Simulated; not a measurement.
# EuNiGe3: parallel and opposed starts

Does EuNiGe3 prefer parallel or opposed moments?

Method: LDA with U = 7.8 eV on Eu f; plane-wave spin-polarised DFT, collinear, default PAW files, self-consistent single point.

## (1) Starting point

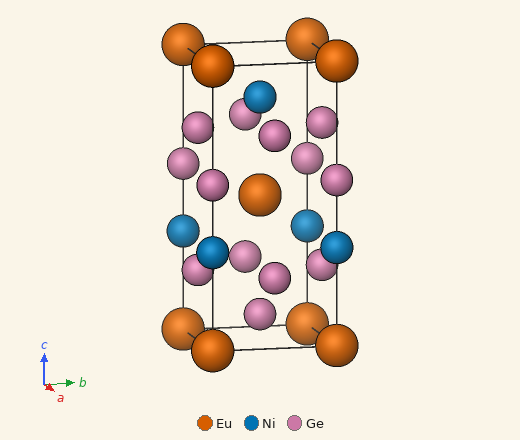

The cell as given, slightly off an axis (europium orange, nickel blue, germanium pink). This picture shows the conventional cell, with its axes. Some periodic images of atoms are drawn too.

## (2) Run 1 (ferro ++)

The first start has every moment pointing the same way.

Contents of input.yaml:

```yaml
crystal:
  lattice:
    - [-2.16576158, 2.16576158, 4.90647987]
    - [2.16576158, -2.16576158, 4.90647987]
    - [2.16576158, 2.16576158, -4.90647987]
  atoms:
    - { symbol: Eu, position: [0.00163299, 0.00163299, 0.0], spin: 7.0 }
    - { symbol: Ni, position: [0.34593768, 0.34593768, 0.0], spin: 1.0 }
    - { symbol: Ge, position: [0.24737291, 0.74737291, 0.5] }
    - { symbol: Ge, position: [0.74737291, 0.24737291, 0.5] }
    - { symbol: Ge, position: [0.58318451, 0.58318451, 0.0] }
magnetization:
  spin_polarized: true
kpoints:
  mp_grid: { grid: [12, 12, 12] }
hamiltonian:
  xc: lda
  hubbard:
    sites: [{ species: Eu, l: f, u_eff: 7.8 }]
    projectors: ortho-atomic
scf:
  occupations: { method: fermi_dirac, width: 0.1 }
  lower_state_search: "off"
checkpoint:
  write: ground.run
  compress: false
  write_wavefunctions: false
  write_every: 100000
```

Command:

```bash
$ dft run input.yaml --threads 4 --pin off --max-ram 8192MiB --backend cpu --events-out ev --progress --plain --runs-dir out
```

Numbers of over 12 decimals in the logs are rounded to 6 here.

Output:

```text
Engine: dft, x86_64-unknown-linux-gnu
Pseudopotentials: kind: paw
Pseudopotential: Eu, paw, valence charge 17, recommended cutoff 420 eV (normal), Eu.paw
Pseudopotential: Ni, paw, valence charge 18, recommended cutoff 420 eV (normal), Ni.paw
Pseudopotential: Ge, paw, valence charge 14, recommended cutoff 420 eV (normal), Ge.paw
Functional definition: SPW92
  exchange = slater_x
  correlation = pw_c
Crystal: 5 atoms, lattice volume = 92.056 Å³
Basis set: ecut = 420 eV, 1761 PW (Γ)
Bands: 51, of which v1, the nominal top of the filled ones, is band 39 counted from 1 (38 counted from 0)
Symmetry: 8 space group operations
Space group: I4mm (ITA 107), of the structure as read, at distance tolerance 4.5e-5 Å
Magnetic group: BNS 107.227 (UNI 887), of the structure as read, at distance tolerance 4.5e-5 Å
k-points: 163 of 1728 (time reversal used)
Non-local potential: Eu, projectors of the file, l = 0: 3, l = 1: 2, l = 2: 2, l = 3: 3
Non-local potential: Ni, projectors of the file, l = 0: 3, l = 1: 2, l = 2: 3, l = 3: 1
Non-local potential: Ge, projectors of the file, l = 0: 2, l = 1: 2, l = 2: 3, l = 3: 1
PAW form: soft (Blöchl's): semilocal exchange-correlation on the pseudo side does not see the compensation charge
PAW frozen core: Eu, regenerated for the run's functional, and the local potential with it (the file was generated under x = pbe(κ = 0.804, μ = 0.219515), c = pbe(β = 0.066725))
PAW frozen core: Ni, regenerated for the run's functional, and the local potential with it (the file was generated under x = pbe(κ = 0.804, μ = 0.219515), c = pbe(β = 0.066725))
PAW frozen core: Ge, regenerated for the run's functional, and the local potential with it (the file was generated under x = pbe(κ = 0.804, μ = 0.219515), c = pbe(β = 0.066725))
PAW one-centre angular grid: Eu, 590 points (default); XC on 64 Gauss nodes
PAW one-centre angular grid: Ni, 590 points (default); XC on 64 Gauss nodes
PAW one-centre angular grid: Ge, 590 points (default); XC on 64 Gauss nodes
Initial density: superposition of atomic densities (chi_scale 0.1, normalization cell)
Starting moments: Σ|m| = 8 μB on 2 of 5 sites
Initial wavefunctions: pseudopotential atomic-orbital guess
Functional: x = slater, c = lda
SCF iter   1: F=—  HF=-26988.239792 eV  |F-HF|=—  |Δ(HF+E_count)|=         —  Δρ=2.15e-1 (↑2.15e-1 ↓1.83e-1)  dr2=1.17e1  dr2_m=3.11e1  M=7.299 μB ∫|m|=7.440 μB  β_m=0.30  ethr=3.10e-3  ⟨swp⟩=6.6  Hψ=56694  notcnv=0  defer=1
preconditioner: auto → Kerker (q_TF=auto, 2.648 Å⁻¹)  [metal: Δε(μ)=0.001 eV  Ē_g=18.528 eV  σ=0.100 eV  W_gap=0.00  n_scr=32 (ndim 8)  ℏωp=31.7 eV  f_vac=0.000  D(μ)=1.50/eV (n_scr^D=10)]
spin=Collinear: Kerker preconditioning applied to the charge; magnetization (m = ρ↑ − ρ↓) channel mixes plain (no charge-response kernel on spin).
SCF iter   2: F=—  HF=-26988.279107 eV  |F-HF|=—  |Δ(HF+E_count)|=   3.93e-2  Δρ=1.53e-1 (↑1.53e-1 ↓1.15e-1)  dr2=2.15e0  dr2_m=1.47e1  M=7.274 μB ∫|m|=7.433 μB  β_m=0.30  ethr=3.10e-3  ⟨swp⟩=3.0  Hψ=36542  notcnv=0  defer=1414
SCF iter   3: F=—  HF=-26988.587394 eV  |F-HF|=—  |Δ(HF+E_count)|=   3.08e-1  Δρ=1.01e-1 (↑1.01e-1 ↓8.87e-2)  dr2=2.27e0  dr2_m=7.27e0  M=7.175 μB ∫|m|=7.320 μB  β_m=0.30  ethr=2.80e-3  ⟨swp⟩=2.4  Hψ=26787  notcnv=0  defer=1292
SCF iter   4: F=—  HF=-26988.504687 eV  |F-HF|=—  |Δ(HF+E_count)|=   8.27e-2  Δρ=6.24e-2 (↑5.96e-2 ↓6.24e-2)  dr2=1.97e-1  dr2_m=3.06e0  M=7.119 μB ∫|m|=7.272 μB  β_m=0.30  ethr=2.80e-3  ⟨swp⟩=3.2  Hψ=26366  notcnv=0  defer=1294
SCF iter   5: F=—  HF=-26988.656198 eV  |F-HF|=—  |Δ(HF+E_count)|=   1.52e-1  Δρ=5.19e-2 (↑5.19e-2 ↓4.68e-2)  dr2=2.80e-1  dr2_m=2.00e0  M=7.113 μB ∫|m|=7.253 μB  β_m=0.30  ethr=2.56e-4  ⟨swp⟩=2.5  Hψ=34660  notcnv=0  defer=1242
SCF iter   6: F=—  HF=-26988.656134 eV  |F-HF|=—  |Δ(HF+E_count)|=   6.47e-5  Δρ=3.21e-2 (↑3.20e-2 ↓3.21e-2)  dr2=1.28e-1  dr2_m=8.32e-1  M=7.072 μB ∫|m|=7.217 μB  β_m=0.30  ethr=2.56e-4  ⟨swp⟩=3.0  Hψ=30851  notcnv=0  defer=1242
SCF iter   7: F=—  HF=-26988.690573 eV  |F-HF|=—  |Δ(HF+E_count)|=   3.44e-2  Δρ=2.55e-2 (↑2.28e-2 ↓2.55e-2)  dr2=7.41e-2  dr2_m=4.72e-1  M=7.047 μB ∫|m|=7.189 μB  β_m=0.30  ethr=1.66e-4  ⟨swp⟩=2.3  Hψ=28961  notcnv=0  defer=1149
SCF iter   8: F=—  HF=-26988.702132 eV  |F-HF|=—  |Δ(HF+E_count)|=   1.16e-2  Δρ=1.72e-2 (↑1.63e-2 ↓1.72e-2)  dr2=3.16e-3  dr2_m=2.36e-1  M=7.031 μB ∫|m|=7.173 μB  β_m=0.30  ethr=9.63e-5  ⟨swp⟩=2.1  Hψ=18831  notcnv=0  defer=1149
Mixer restart at iter 8: flushing history
spin-set hold released at iteration 8 (site moments contracting): the magnetisation degrees of freedom join the quasi-Newton model from the next iteration; the mixer history was flushed
SCF iter   9: F=—  HF=-26988.711819 eV  |F-HF|=—  |Δ(HF+E_count)|=   9.69e-3  Δρ=1.22e-2 (↑1.21e-2 ↓1.22e-2)  dr2=5.91e-4  dr2_m=1.25e-1  M=7.021 μB ∫|m|=7.161 μB  β_m=0.65  ethr=4.10e-6  ⟨swp⟩=2.0  Hψ=22504  notcnv=0  defer=1149
SCF iter  10: F=—  HF=-26988.727129 eV  |F-HF|=—  |Δ(HF+E_count)|=   1.53e-2  Δρ=5.14e-3 (↑3.10e-3 ↓5.14e-3)  dr2=4.54e-2  dr2_m=1.26e-3  M=6.985 μB ∫|m|=7.139 μB  β_m=0.50  ethr=7.67e-7  ⟨swp⟩=2.5  Hψ=32766  notcnv=0  defer=1149
SCF iter  11: F=—  HF=-26988.723067 eV  |F-HF|=—  |Δ(HF+E_count)|=   4.06e-3  Δρ=1.87e-3 (↑1.87e-3 ↓6.16e-4)  dr2=1.23e-3  dr2_m=1.20e-3  M=6.987 μB ∫|m|=7.142 μB  β_m=0.75  ethr=7.67e-7  ⟨swp⟩=3.0  Hψ=32184  notcnv=0  defer=1149
SCF iter  12: F=—  HF=-26988.723184 eV  |F-HF|=—  |Δ(HF+E_count)|=   1.17e-4  Δρ=6.36e-4 (↑6.36e-4 ↓5.81e-4)  dr2=1.40e-4  dr2_m=2.70e-4  M=6.985 μB ∫|m|=7.147 μB  β_m=0.83  ethr=7.67e-7  ⟨swp⟩=2.0  Hψ=26094  notcnv=0  defer=1139
SCF iter  13: F=—  HF=-26988.723250 eV  |F-HF|=—  |Δ(HF+E_count)|=   6.57e-5  Δρ=6.41e-4 (↑6.41e-4 ↓2.22e-4)  dr2=4.20e-4  dr2_m=6.29e-5  M=6.981 μB ∫|m|=7.150 μB  β_m=0.67  ethr=1.82e-7  ⟨swp⟩=2.1  Hψ=28018  notcnv=0  defer=1139
SCF iter  14: F=—  HF=-26988.723156 eV  |F-HF|=—  |Δ(HF+E_count)|=   9.41e-5  Δρ=2.02e-4 (↑2.02e-4 ↓1.06e-4)  dr2=5.98e-5  dr2_m=3.39e-6  M=6.981 μB ∫|m|=7.151 μB  β_m=0.61  ethr=1.82e-7  ⟨swp⟩=2.0  Hψ=27320  notcnv=0  defer=1137
SCF iter  15: F=—  HF=-26988.723127 eV  |F-HF|=—  |Δ(HF+E_count)|=   2.83e-5  Δρ=1.97e-5 (↑1.97e-5 ↓1.81e-5)  dr2=6.96e-7  dr2_m=8.84e-8  M=6.981 μB ∫|m|=7.151 μB  β_m=0.74  ethr=7.76e-8  ⟨swp⟩=2.0  Hψ=19423  notcnv=0  defer=1137
SCF iter  16: F=—  HF=-26988.723128 eV  |F-HF|=—  |Δ(HF+E_count)|=   2.74e-7  Δρ=2.66e-5 (↑2.28e-5 ↓2.66e-5)  dr2=1.69e-6  dr2_m=7.52e-9  M=6.981 μB ∫|m|=7.151 μB  β_m=0.74  ethr=9.04e-10  ⟨swp⟩=2.6  Hψ=28983  notcnv=0  defer=1131
SCF iter  17: F=-26988.723128 eV  HF=-26988.723128 eV  |F-HF|=4.39e-9  |Δ(HF+E_count)|=   1.90e-7  Δρ=1.12e-6 (↑9.47e-7 ↓1.12e-6)  dr2=7.22e-9  dr2_m=1.39e-10  M=6.981 μB ∫|m|=7.151 μB  ethr=1.30e-10  ⟨swp⟩=10.9  Hψ=68586  notcnv=0
SCF 1 converged in 17 iterations: F = -26988.723128 eV  dr2 = 7.22e-9
  greatest PAW one-centre occupation: 1.002 electrons in one spin orbital (limit 2), on the Ni atom at site 1 (counted from 0), in its partial waves of l = 1
SCF converged after 17 iterations
Magnetization: 6.9810 μB (41.9905 up, 35.0095 down)
Absolute magnetization: 7.1507 μB (∫|ρ↑−ρ↓|, with the PAW one-centre terms)
Spin contamination: 0.1047 ħ² per cell (⟨S²⟩ above its minimum at these occupations)
Per-site moments (μB) at R_I (Å): [(6.902372, 1.305839), (-0.027535, 0.960339), (-0.010565, 0.978419), (-0.010565, 0.978419), (-0.00884828, 0.960339)]
Free energy (F): -26988.723128 eV
Harris-Foulkes:  -26988.723128 eV  (|F-HF|=4.39e-9)
Internal energy: -26988.666211 eV  (E = F + TS)
E sigma→0 (E₀):  -26988.694669 eV
Entropy (-TS):   -0.056917 eV (-11.383 meV/atom)
Fermi energy:    12.865631 eV
--- Per-component energies (eV) ---
  E_band       = -628.498001
  E_kinetic    = 974.906091
  E_local      = -12619.850433  (includes V_loc(G=0)·N_el)
  E_nonlocal   = 2387.628853
  E_hartree    = 5435.667293
  E_xc         = -488.647656
  E_vxc        = -510.934515  (∫ρ·V_xc dr)
  E_hubbard    = 0.267669  (on-site DFT+U / exact-exchange correction)
  E_vhub       = -26.581073  (the Hubbard potential's part of the band-sum identity)
  E_paw        = -13577.661636  (= ΣΔE_a)
  E_vpaw       = -1704.999776  (= ΣTr[D̂ρ^β])
  E_aug_tail   = 0.001311  (compensation charges beyond the density's cutoff)
  E_ewald      = -9108.271691
  E_core_change = 7.293988  (= ΣΔE_core)
  E_smearing   = -0.056917  (= −TS)
  E_closure    = 0.000000  (closes the sum)
  Σ components = -26988.723128   (vs F -26988.723128, Δ=0.00e0)
Occupation matrices written to <dir>
```

The job ended after 62 s (4 threads of Intel Xeon at 2.60GHz (Ice Lake), shared host; peak memory 1.5 GiB).

Site moment by atom:

```
atom  site moment (μB)
 Eu1              6.90
 Ni2             -0.03
 Ge3             -0.01
 Ge4             -0.01
 Ge5             -0.01
```

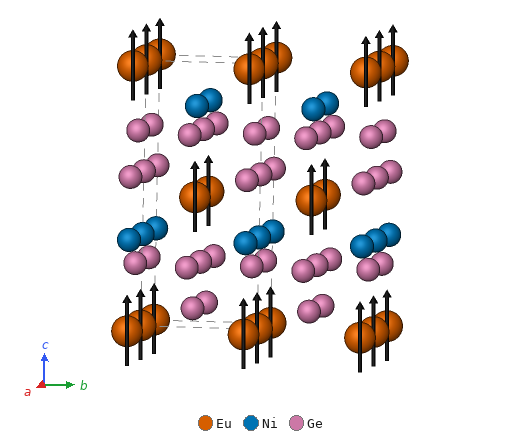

Site moment as arrows, the longest 6.90 μB. Up and down stand for the sign. Arrows give size and sign along the axis of quantisation, drawn up and down the page. 2×2×1 conventional cells are drawn. Some periodic images of atoms are drawn too.

The run ends ferromagnetic, with moments up to 6.90 μB; some typed moments fell under 0.15 μB.

## (3) Run 2 (ferri +−)

Now an order with opposed moments, at the same cutoff and smearing.

input.yaml: that of step 2 with these lines changed.

```diff
@@ -7,3 +7,3 @@
     - { symbol: Eu, position: [0.00163299, 0.00163299, 0.0], spin: 7.0 }
-    - { symbol: Ni, position: [0.34593768, 0.34593768, 0.0], spin: 1.0 }
+    - { symbol: Ni, position: [0.34593768, 0.34593768, 0.0], spin: -1.0 }
     - { symbol: Ge, position: [0.24737291, 0.74737291, 0.5] }
@@ -28 +28,6 @@
   write_every: 100000
+output:
+  write_density: true
+  write_potential: true
+  elf: true
+  volumetric_format: npy
```

Output:

```text
[...]
Crystal: 5 atoms, lattice volume = 92.056 Å³
Basis set: ecut = 420 eV, 1761 PW (Γ)
Bands: 51, of which v1, the nominal top of the filled ones, is band 39 counted from 1 (38 counted from 0)
Symmetry: 8 space group operations
[...]
k-points: 163 of 1728 (time reversal used)
[...]
Starting moments: Σ|m| = 8 μB on 2 of 5 sites
[...]
SCF iter   1: F=—  HF=-26988.294272 eV  |F-HF|=—  |Δ(HF+E_count)|=         —  Δρ=2.30e-1 (↑2.30e-1 ↓1.62e-1)  dr2=1.15e1  dr2_m=3.09e1  M=7.119 μB ∫|m|=7.514 μB  β_m=0.30  ethr=3.10e-3  ⟨swp⟩=6.5  Hψ=56795  notcnv=0  defer=16
[...]
SCF iter  18: F=-26988.723128 eV  HF=-26988.723128 eV  |F-HF|=3.85e-9  |Δ(HF+E_count)|=   2.52e-9  Δρ=1.04e-6 (↑1.04e-6 ↓9.73e-7)  dr2=4.06e-9  dr2_m=5.18e-11  M=6.981 μB ∫|m|=7.151 μB  ethr=2.34e-11  ⟨swp⟩=1.7  Hψ=40644  notcnv=0
SCF 1 converged in 18 iterations: F = -26988.723128 eV  dr2 = 4.06e-9
[...]
SCF converged after 18 iterations
an eigenvalue changed by more than its tolerance at an iteration that met the thresholds in force, so the SCF went on 1 time: the last check found none over its tolerance
Magnetization: 6.9810 μB (41.9905 up, 35.0095 down)
Absolute magnetization: 7.1507 μB (∫|ρ↑−ρ↓|, with the PAW one-centre terms)
[...]
Per-site moments (μB) at R_I (Å): [(6.902372, 1.305839), (-0.027539, 0.960339), (-0.010565, 0.978419), (-0.010565, 0.978419), (-0.00884795, 0.960339)]
Free energy (F): -26988.723128 eV
[...]
Internal energy: -26988.666211 eV  (E = F + TS)
E sigma→0 (E₀):  -26988.694669 eV
Entropy (-TS):   -0.056917 eV (-11.383 meV/atom)
Fermi energy:    12.865644 eV
[...]
--- Band table (eV; the first three rows and the last of 326) ---
  k-point 0 ↑: bands = [... 35 lower, 10.4462, 10.7195, 10.8187, 10.9166, 11.3813, 11.3813, 13.1084, 13.4027, ... 8 higher]
  k-point 1 ↑: bands = [... 35 lower, 10.4452, 10.7541, 10.8385, 10.8760, 11.4582, 11.5006, 12.5515, 12.6251, ... 8 higher]
  k-point 2 ↑: bands = [... 35 lower, 10.4616, 10.6148, 10.8394, 11.0450, 11.5029, 11.5777, 11.6315, 12.5922, ... 8 higher]
  k-point 162 ↓: bands = [... 35 lower, 14.6802, 14.6802, 15.1265, 15.6024, 16.0525, 16.0525, 16.1796, 17.1333, ... 8 higher]
Occupation matrices written to <dir>
```

Run time: 74 s. Hardware: 4 threads; peak memory 1.5 GiB; 4.6 min of CPU time.

Site moment by atom:

```
atom  site moment (μB)
 Eu1              6.90
 Ni2             -0.03
 Ge3             -0.01
 Ge4             -0.01
 Ge5             -0.01
```

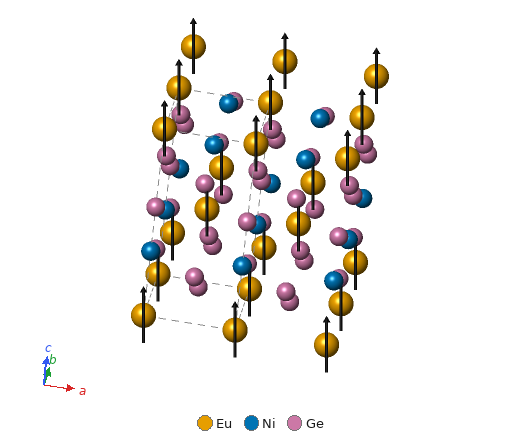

Site moment as arrows, the longest 6.90 μB. Up and down stand for the sign. Arrows give size and sign along the axis of quantisation, drawn up and down the page. 2×2×1 conventional cells are drawn. Some periodic images of atoms are drawn too.

The run ends ferromagnetic, with moments up to 6.90 μB; some typed moments fell under 0.15 μB.

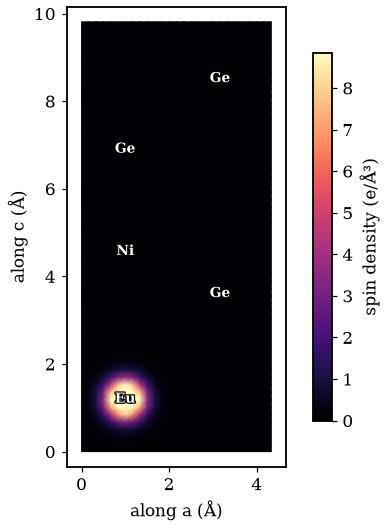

Spin density in the ac plane of the conventional cell at fractional y = 0.000, with atoms of Eu and Ni and Ge within 0.2 Å of it. The map starts off the cell's origin, so that atoms lie inside it.

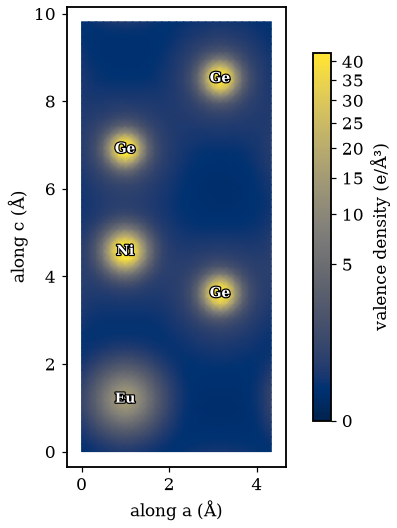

Valence density in the ac plane of the conventional cell at fractional y = 0.000, with atoms of Eu and Ni and Ge within 0.2 Å of it. It is the smooth field of the valence electrons, not physical close to the nuclei. The map starts off the cell's origin, so that atoms lie inside it. The colour scale is stretched toward low values.

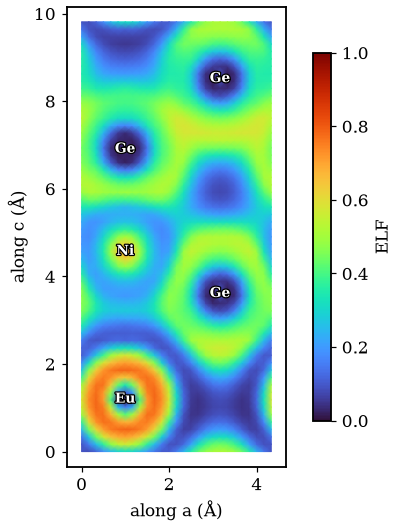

ELF in the ac plane of the conventional cell at fractional y = 0.000, with atoms of Eu and Ni and Ge within 0.2 Å of it. It is the smooth field of the valence electrons, not physical close to the nuclei. The map starts off the cell's origin, so that atoms lie inside it.

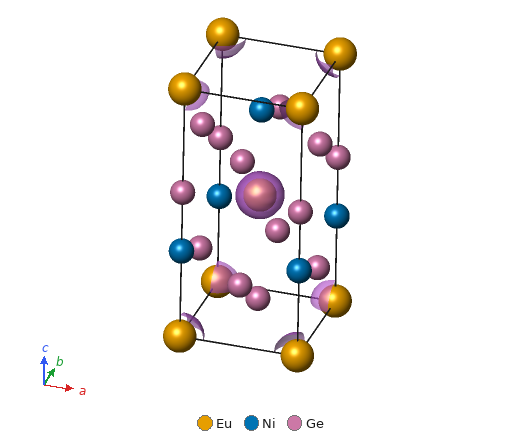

Surface of ELF = 0.71.

(Continued in part 2 of 2.)

[Logs and program files are shortened in this print: banners, set-up blocks, solver, clock and traceback lines can be left out without a mark of their own.]

[Logs are printed without paths, hosts, clocks, repeated set-up lines and the standing remarks that a program may print on its own settings, such as how far it seeks lower states.]

[Hosts, paths, dates, database ids (printed as entryN), source tags and the programs' standing remarks are cut or masked in the printed files.]

[Where a cell is said to come from a database of computed structures, the database is the Materials Project.]
